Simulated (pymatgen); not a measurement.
# Solving a cubic structure from its powder pattern

Vanadium, with a density of 6.09 g/cm³, gives this powder pattern with X-rays of 0.1173 Å. What is its structure?

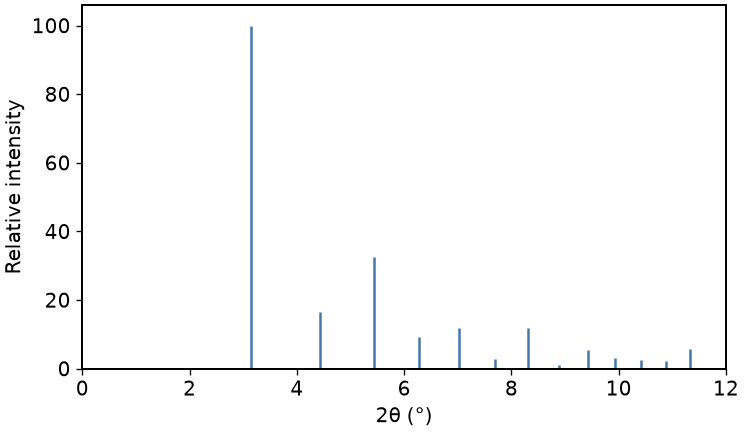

## Solution

1. With X-rays of 0.1173 Å the first seven lines stand at 2θ = 3.14°, 4.44°, 5.44°, 6.28°, 7.02°, 7.69° and 8.31°. Their sin² θ stand to each other as 2, 4, 6, 8, 10, 12 and 14, sums of three squares. Only even sums occur, and they can't be halved, since 7 isn't a sum of three squares, so the lattice is body-centred cubic, with a = 3.028 Å.
2. An atom weighs 50.9 g/mol. With the density of 6.09 g/cm³ the cell holds ρa³N_A/M = 2.00 of them, so two.
3. Two atoms a cell is one on each lattice point, so nothing is left to place.

Vanadium is body-centred cubic, space group Im3̄m, a = 3.029 Å. Each atom has eight neighbours at √3a/2 = 2.62 Å. (The pattern is a simulation.)

Cost of the run (pymatgen, X-ray powder pattern, V): 2.9 s of wall time on 1 thread of Arm Neoverse N1, shared host.
